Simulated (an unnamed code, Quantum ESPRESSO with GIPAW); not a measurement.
# 27Al and 17O NMR of Al2O3, calculated, part 2 of 2

The task is to compute the NMR parameters of Al2O3 site by site.

Quantum ESPRESSO with GIPAW; PBEsol.

So far. Step 3 (Shieldings): In this run the largest span is that of O(1) (site symmetry 2/m), with principal values 176.1, 212.5 and 259.3 ppm.

**4. Electric field gradients**

Level of this step: DFT, PBEsol, plane-wave PAW, default files, scalar-relativistic, field gradients (unnamed code).

27Al and 17O have a quadrupole moment, which couples to the field gradient and broadens the lines. The gradient is a property of the ground-state density and needs no response; it is taken from a second code that counts the whole PAW charge. C_Q = eQV_zz/h, with Q = 0.1466 barn for 27Al, -0.02558 barn for 17O.

This step: DFT, PBEsol, plane-wave PAW, default files (PAW set soft_2), scalar-relativistic, field gradients (unnamed code), on the same atoms.

Input file input.yaml:

```yaml
crystal:
  lattice:
    - [4.613777, 0.0, 0.0]
    - [0.0, 9.563279, 0.0]
    - [0.0, 0.0, 3.119862]
  atoms:
    - { symbol: Al, position: [1.0637890652, 0.8277139045, 0.0] }
    - { symbol: Al, position: [-0.0637890652, 0.1722860955, 0.0] }
    - { symbol: Al, position: [0.5637890652, 0.6722860955, 0.5] }
    - { symbol: Al, position: [0.4362109348, 0.3277139045, 0.5] }
    - { symbol: O, position: [0.5, 0.5, 0.5] }
    - { symbol: O, position: [0.2316015511, 0.7720498588, 0.5] }
    - { symbol: O, position: [0.2683984489, 0.2720498588, 0.0] }
    - { symbol: O, position: [0.7316015511, 0.7279501412, 0.0] }
    - { symbol: O, position: [0.0, 0.0, 0.0] }
    - { symbol: O, position: [0.7683984489, 0.2279501412, 0.5] }
kpoints:
  mp_grid: { grid: [5, 3, 7] }
scf:
  occupations: { method: fixed }
hamiltonian:
  xc: pbesol
output:
  forces: false
  stress: false
  efg: { quadrupole_moments_barn: { Al: 0.1466, O: -0.02558 } }
  write_density: true
  write_potential: true
  elf: true
  volumetric_format: npy
```

Started as:

```console
$ dft run input.yaml --threads 4 --pin off --max-ram 8192MiB --backend cpu --events-out ev --progress --plain --runs-dir out
```

The log of the run:

```text
[... set-up, SCF cycles and energies left out ...]
--- PAW observables at the nuclei: V_zz in 10²¹ V/m², potentials from the cell's mean, atoms counted from 1 ---
  atom   1  Al V_zz =    -3.146954   η = 0.4763   by run symmetry: allowed   C_q = -11.1552 MHz
  atom   2  Al V_zz =    -3.146954   η = 0.4763   by run symmetry: allowed   C_q = -11.1552 MHz
  atom   3  Al V_zz =    -3.146954   η = 0.4763   by run symmetry: allowed   C_q = -11.1552 MHz
  atom   4  Al V_zz =    -3.146954   η = 0.4763   by run symmetry: allowed   C_q = -11.1552 MHz
  atom   5  O  V_zz =    +4.978144   η = 0.2413   by run symmetry: allowed   C_q = -3.0791 MHz
  atom   6  O  V_zz =    -6.319733   η = 0.3345   by run symmetry: allowed   C_q = +3.9089 MHz
  atom   7  O  V_zz =    -6.319733   η = 0.3345   by run symmetry: allowed   C_q = +3.9089 MHz
  atom   8  O  V_zz =    -6.319733   η = 0.3345   by run symmetry: allowed   C_q = +3.9089 MHz
  atom   9  O  V_zz =    +4.978144   η = 0.2413   by run symmetry: allowed   C_q = -3.0791 MHz
  atom  10  O  V_zz =    -6.319733   η = 0.3345   by run symmetry: allowed   C_q = +3.9089 MHz
--- Band table (eV; the first three rows and the last of 24) ---
  k-point 0: bands = ["-16.0693", "-15.9877", "-14.8109", "-14.7916", "-13.4859", "-13.3456", "-3.9949", "-3.3611", "-1.6319", "-1.4910", "-1.4666", "-1.4326", "-0.7846", "-0.7554", "-0.7052", "-0.3268", "-0.3158", "0.6079", "0.9352", "1.2700", "1.6549", "2.4149", "2.6785", "2.7545", "6.1380", "7.6317", "8.7925", "9.2709", "9.3021", "10.8521", "11.6083", "12.9313", "13.1589", "13.5952"]
  k-point 1: bands = ["-15.9561", "-15.8803", "-14.7994", "-14.7869", "-13.4518", "-13.3173", "-3.8287", "-3.2126", "-1.9673", "-1.8517", "-1.5947", "-1.3459", "-0.9877", "-0.9464", "-0.7040", "-0.6945", "-0.4313", "0.6025", "0.8680", "1.1841", "1.7377", "2.3205", "2.3906", "2.4796", "6.8548", "8.1658", "9.3977", "9.5306", "9.8356", "11.0487", "12.1601", "12.7445", "12.8604", "13.8113"]
  k-point 2: bands = ["-15.6541", "-15.5958", "-14.8145", "-14.8126", "-13.3667", "-13.2591", "-3.4398", "-2.8074", "-2.5696", "-2.5589", "-2.3409", "-1.9057", "-1.1086", "-1.0636", "-0.9804", "-0.6277", "-0.4630", "0.5287", "0.7132", "0.8857", "1.8006", "1.9134", "1.9670", "2.3039", "8.3397", "9.1525", "9.7827", "10.5495", "10.8231", "11.2285", "12.5039", "12.6720", "13.3373", "13.6859"]
  k-point 23: bands = ["-15.1445", "-15.1345", "-15.0474", "-15.0425", "-13.2549", "-13.2481", "-3.9387", "-3.8803", "-3.6530", "-3.5948", "-1.3776", "-1.3527", "-1.1313", "-1.0001", "-0.7046", "-0.5768", "0.4854", "0.5258", "0.7504", "0.7595", "1.4957", "1.5751", "2.0683", "2.1431", "9.9613", "9.9916", "10.5576", "10.7845", "11.1127", "11.2798", "11.3499", "11.5884", "12.5395", "12.8337"]

[the lines on potentials at the nuclei are left out]
```

It took 1.8 s on 4 threads of Arm Neoverse V2, shared host; peak memory 0.46 GiB.

gipaw.x (job efg) gives them too; on PAW files it lacks the augmentation charge of neighbouring atoms. V_zz in 10²¹ V/m²:

```
site  unnamed  gipaw.x  η_Q, first  η_Q, second
  Al  -3.147   -2.909        0.48         0.46
O(1)   4.978    4.602        0.24         0.25
O(2)  -6.320   -6.190        0.33         0.34
```

Gradients over 0.05 agree within 8 %.

Among nuclei of half-integer spin the second-order effect is largest for 27Al on Al (spin 5/2, C_Q -11.16 MHz): at 9.4 T it moves the centre of gravity of the MAS line by -74 ppm from δ_iso, and by a quarter of that at twice the field, by δ_Q = −(3/40)(C_Q/ν0)²(1 + η²/3)[I(I+1) − 3/4]/[I²(2I−1)²] × 10⁶ ppm with ν0 = 104.4 MHz.

**5. NMR parameters by site**

Covalently bonded atoms count as neighbours within 1.18 times the sum of their radii. Otherwise a cation's neighbours lie within 1.2 times its shortest bond (1.3 for large cations, each anion's radius taken off where they differ), and an anion's are the cations that count it.

```
site  atom no.  atoms in cell              surroundings     bonds (Å)  σ_iso (ppm)  C_Q (MHz)   η_Q
  Al         1              4                      AlO4  1.67 to 1.82        484.1     -11.16  0.48
O(1)         5              2    bridging Al-O-Al, 180°         1.674        216.0      -3.08  0.24
O(2)         6              4  tricluster; 3 neighbours  1.81 to 1.82        210.3       3.91  0.33
```

By surroundings the O shieldings are tricluster: 210.3; bridging Al-O-Al: 216.0 ppm.

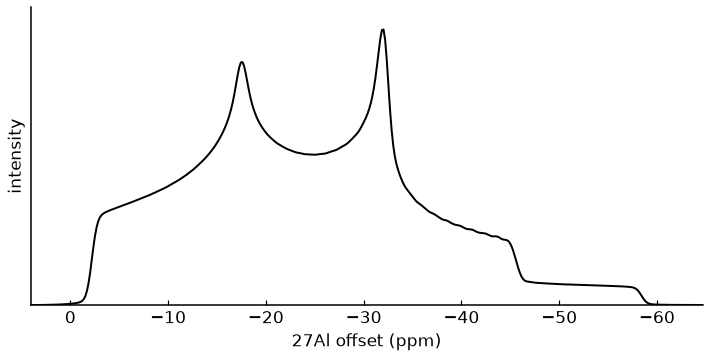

Simulated spectrum: 27Al fast MAS, 16.4 T (182.1 MHz), central transition to second order, lines broadened by 1 ppm; the axis counts ppm from the isotropic position of Al, as −Δσ; rigid lattice, with dipolar and J couplings and satellite transitions left out. Most prominent maxima (ppm: height): -17.6: 0.88, -32.0: 1.00.

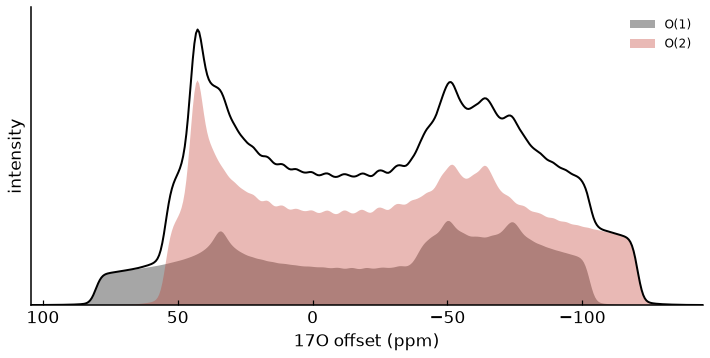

Simulated spectrum: 17O static powder, 9.4 T (54.3 MHz), central transition to second order, lines broadened by 4.0 ppm; the axis counts ppm from the isotropic position of O(1), as −Δσ; rigid lattice, with dipolar and J couplings and satellite transitions left out. Most prominent maxima (ppm: height): 42.7: 1.00, -51.3: 0.81.

**6. Result**

Each row names what was changed: the structure as given shows what the relaxation did; another mesh tests the sampling of the zone.

Changes of σ_iso (ppm) against the run above (PBEsol, cutoffs 55 and 330 Ry, mesh 5×3×7).

```
                           run  f-sum miss    Al  O(1)  O(2)
            structure as given      0.0025  +1.3  +2.3  -3.0
mesh 4×2×5 (coarse on purpose)       0.034  +0.1  +2.4  +1.4
```

The largest move is -3.0 ppm, on O(2), from structure as given.

**7. A run with a fault**

One more run, with a slip of the kind that is easily made.

Input file scf.in:

```
&control
  calculation = 'scf'
  prefix = 'x'
  outdir = './tmp/'
  pseudo_dir = './'
/
&system
  ibrav = 0
  nat = 10
  ntyp = 2
  ecutwfc = 55
  ecutrho = 330
  nbnd = 24
/
&electrons
  conv_thr = 1.0d-10
  mixing_beta = 0.7
  electron_maxstep = 100
/
ATOMIC_SPECIES
  Al 26.982 Al.pbesol-n-kjpaw_psl.1.0.0.UPF
  O 15.999 O.pbesol-n-kjpaw_psl.1.0.0.UPF
CELL_PARAMETERS angstrom
  4.61377700 0.00000000 0.00000000
  0.00000000 9.56327900 0.00000000
  0.00000000 0.00000000 3.11986200
ATOMIC_POSITIONS crystal
  Al 1.06378907 0.82771390 0.00000000
  Al -0.06378907 0.17228610 0.00000000
  Al 0.56378907 0.67228610 0.50000000
  Al 0.43621093 0.32771390 0.50000000
  O 0.50000000 0.50000000 0.50000000
  O 0.23160155 0.77204986 0.50000000
  O 0.26839845 0.27204986 0.00000000
  O 0.73160155 0.72795014 0.00000000
  O 0.00000000 0.00000000 0.00000000
  O 0.76839845 0.22795014 0.50000000
K_POINTS automatic
  5 3 7 1 1 1
```

Started as:

```console
$ mpirun -np 4 pw.x -nk 4 -in scf.in > scf.out
```

This SCF reached its threshold; then the response:

Input file nmr.in:

```
&inputgipaw
  job = 'nmr'
  prefix = 'x'
  tmp_dir = './tmp/'
  restart_mode = 'from_scratch'
  verbosity = 'low'
  q_gipaw = 0.01
  spline_ps = .true.
  conv_threshold = 1.0d-14
  use_nmr_macroscopic_shape = .false.
/
```

Started as:

```console
$ mpirun -np 4 gipaw.x -in nmr.in > nmr.out
```

The log of the run:

```text
[banner, memory and clock lines left out]
[a note of our patched build left out]

     Parallelizing q-star over 1 images

     IMPORTANT: XC functional enforced from input :
     Exchange-correlation= PBESOL
                           (   1   4  10   8   0   0   0)
     Any further DFT definition will be discarded
     Please, verify this is what you really want

     Check: negative core charge=   -0.000002

     WARNING: the pseudopotential of Al has no GIPAW data: results for this element lack core and reconstruction terms
     WARNING: the pseudopotential of O has no GIPAW data: results for this element lack core and reconstruction terms
[...]
alpha_pv=     37.4000 eV

     spline_ps is .false., expect some extrapolation errors

     q-space interpolation up to    66.00 Rydberg

     GIPAW job: nmr
     NMR macroscopic correction: no
[...]
Computing the magnetic susceptibility     isolve=0    ethr=  0.1000E-13
     Starting from scratch
     k-point #    1 of    24      pool #  1
[...]
```

The run was cut off at the time limit set for it, so what the fault does to the result is not seen. The fault: files without GIPAW data. Without partial waves and core orbitals the core and reconstruction terms are missing.

**8. Outcome**

| Property | Result |
| --- | --- |
| 27Al shielding without shape term | 484.1 ppm |
| 27Al size of C_Q | 11.16 MHz |
| 17O shielding without shape term | 210.3, 216.0 ppm |
| 17O size of C_Q | 3.91, 3.08 MHz |

27Al has one site (AlO4), with isotropic shielding 484.1 ppm (shape term left out) and C_Q -11.16 MHz. A shift needs a reference, δ = σ_ref − σ, fixed on measured compounds; for 27Al of this kind at this level too few were at hand, or they scattered too widely about a line, so none is given. A finer mesh and a higher cutoff were not carried through on these files. The run with mesh 4×2×5 is off by 0.15 ppm on Al, and by 2.4 ppm at most. In PBE checks against another PAW code, field gradients made this way came out 2 to 6 % larger on O (three silicas and corundum) and 10 % smaller on Al (corundum alone). This build of gipaw.x prints that it is not audited and that its numbers are no references by themselves. It also reports spline_ps as false although the input sets it; why was not traced.

[Banner, clock, file and message-heading lines were taken out of the pw.x and gipaw.x logs.]

[Logs are printed without paths, hosts, clocks, repeated set-up lines and the standing remarks that a program may print on its own settings, such as how far it seeks lower states.]

[Hosts, paths, dates, database ids (printed as entryN), source tags and the programs' standing remarks are cut or masked in the printed files.]

[Where no reference line passes its bar on scatter, no shift is given, so a measured shift of this compound may stand uncompared.]

[This study's Quantum ESPRESSO runs used a patched development version (8.0dev).]
